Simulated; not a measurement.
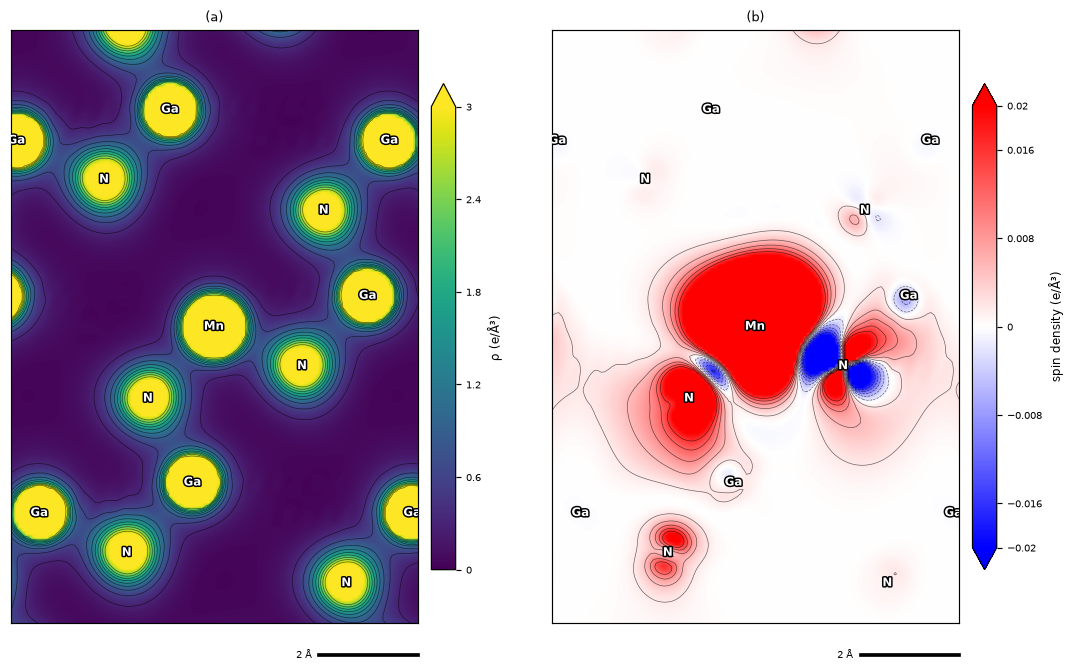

MnGa₁₇N₁₈ (cell with a defect). (a) valence charge density (pseudo); (b) spin density (up minus down) on the (101̄) plane of the calculation cell.

Spin-polarised.

Computed with DFT PBEsol, scalar-relativistic, plane waves, PAW.

Core electrons are frozen (PAW), and the valence fields are smoothed inside the atomic spheres.

Input file:

```
crystal:
  lattice:
    - [-4.7742185717, 2.7563963776, -5.1852143657]
    - [4.7742185717, 2.7563963776, -5.1852143657]
    - [0.0, -5.5127927551, -5.1852143657]
  atoms:
    - { symbol: Mn, position: [0.0563401908, 0.0558628869, 0.3891889611], spin: 2.0 }
    - { symbol: Ga, position: [0.3874348517, 0.0572474695, 0.0567422479] }
    - { symbol: Ga, position: [0.722685703, 0.3883663678, 0.3887627562] }
    - { symbol: Ga, position: [0.387410401, 0.7233295458, 0.3906590518] }
    - { symbol: Ga, position: [0.0554391304, 0.3893299058, 0.0545019315] }
    - { symbol: Ga, position: [0.7227008774, 0.0552981833, 0.721795324] }
    - { symbol: Ga, position: [0.3895877343, 0.3895675483, 0.7229782287] }
    - { symbol: Ga, position: [0.7216624749, 0.7231451486, 0.0565684248] }
    - { symbol: Ga, position: [0.055405386, 0.7211063019, 0.722745869] }
    - { symbol: Ga, position: [0.1088304138, 0.7793617256, 0.1127546768] }
    - { symbol: Ga, position: [0.443805605, 0.7786179783, 0.779618978] }
    - { symbol: Ga, position: [0.7763233021, 0.1116316634, 0.1110867107] }
    - { symbol: Ga, position: [0.4438340361, 0.4462060145, 0.1120355885] }
    - { symbol: Ga, position: [0.1114920505, 0.1112242966, 0.7782860486] }
    - { symbol: Ga, position: [0.776288833, 0.7776538347, 0.4450645046] }
    - { symbol: Ga, position: [0.4461018698, 0.1127778579, 0.4462050745] }
    - { symbol: Ga, position: [0.7773872091, 0.4448063677, 0.77824347] }
    - { symbol: Ga, position: [0.1115044564, 0.4449057641, 0.4446616103] }
    - { symbol: "N", position: [0.924552252, 0.9304345272, 0.2639114731] }
    - { symbol: "N", position: [0.2626204773, 0.93067238, 0.9320915605] }
    - { symbol: "N", position: [0.5964362381, 0.2648336791, 0.2633076848] }
    - { symbol: "N", position: [0.2626246748, 0.5986789042, 0.2640682189] }
    - { symbol: "N", position: [0.9295320795, 0.2634667866, 0.929961237] }
    - { symbol: "N", position: [0.5964090634, 0.9298746184, 0.598257227] }
    - { symbol: "N", position: [0.2636861731, 0.2644523119, 0.5978694808] }
    - { symbol: "N", position: [0.5965787136, 0.5972035452, 0.9306014878] }
    - { symbol: "N", position: [0.9295111849, 0.5965220168, 0.5969001457] }
    - { symbol: "N", position: [0.3200758118, 0.9886520146, 0.3220173409] }
    - { symbol: "N", position: [0.6506053927, 0.9863652071, 0.9852115622] }
    - { symbol: "N", position: [0.9871208629, 0.3199217132, 0.317329392] }
    - { symbol: "N", position: [0.6505696664, 0.651770655, 0.3197817544] }
    - { symbol: "N", position: [0.3188481755, 0.3202474572, 0.9861688639] }
    - { symbol: "N", position: [0.987095764, 0.9839075007, 0.6533114644] }
    - { symbol: "N", position: [0.6529336101, 0.3187371847, 0.6521796207] }
    - { symbol: "N", position: [0.9848262016, 0.6526553886, 0.98607831] }
    - { symbol: "N", position: [0.3188330445, 0.6527588729, 0.6536576619] }
  host:
    lattice:
      - [3.1828123811, 0.0, 0.0]
      - [-1.5914061906, 2.7563963776, 0.0]
      - [0.0, 0.0, 5.1852143657]
    atoms:
      - { symbol: Ga, position: [0.6666666667, 0.3333333333, 0.4991756252] }
      - { symbol: Ga, position: [0.3333333333, 0.6666666667, 0.9991756252] }
      - { symbol: "N", position: [0.6666666667, 0.3333333333, 0.8758243748] }
      - { symbol: "N", position: [0.3333333333, 0.6666666667, 0.3758243748] }
basis:
  ecutwfc: 420
  xc_grid: 2
kpoints:
  mp_grid: { grid: [2, 2, 2], shift: [0.5, 0.5, 0.5] }
hamiltonian:
  xc: pbesol
scf:
  occupations: { method: gaussian, width: 0.01 }
output:
  forces: true
  stress: false
  eigenvalues: true
  populations: true
  charged_corrections:
    defect_position: [0.05583035, 0.05583035, 0.38916368]
    epsilon: [[10.1002, 0.0, 0.0], [0.0, 10.1002, 0.0], [0.0, 0.0, 11.1802]]
  write_density: true
  write_potential: true
  elf: true
  volumetric_format: npy
magnetization:
  spin_polarized: true
relax:
  adjacent_minimum: "off"
  f_tol: 0.025
  max_steps: 45
```

Launched as:

```sh
dft run input.yaml --threads 4 --pin off --max-ram 8192MiB --backend cpu --events-out ev --progress --plain --runs-dir out
```

The fields are those of the relaxed geometry.

What does the map show?

- The plane passes through Mn, Ga and N nuclei.
- Ga–N (1.94 Å): ρ at the midpoint is about 0.75 e/Å³.
- Mn–N (1.95 Å): ρ is about 0.78 e/Å³ halfway.
- Between the atoms the lowest density in this plane is 0.02 e/Å³.
- The spin density sits on Mn: +3.0 μB in one cell of 36 atoms, with smaller moments on N (up to +0.05 μB): a single local moment. The cell of the calculation (36 atoms) carries 4.0 μB of net spin moment.

Does the calculation make it a metal, or give it a gap?

It is metallic or semimetallic at this level of theory: no gap opens.

Run time: the PBEsol relaxation behind this (36 atoms in its input) needed 2.9 min (wall time) on 4 threads of AMD EPYC (Zen 3), with a peak memory of 2 GiB. The machine was shared, and the program was a development build.
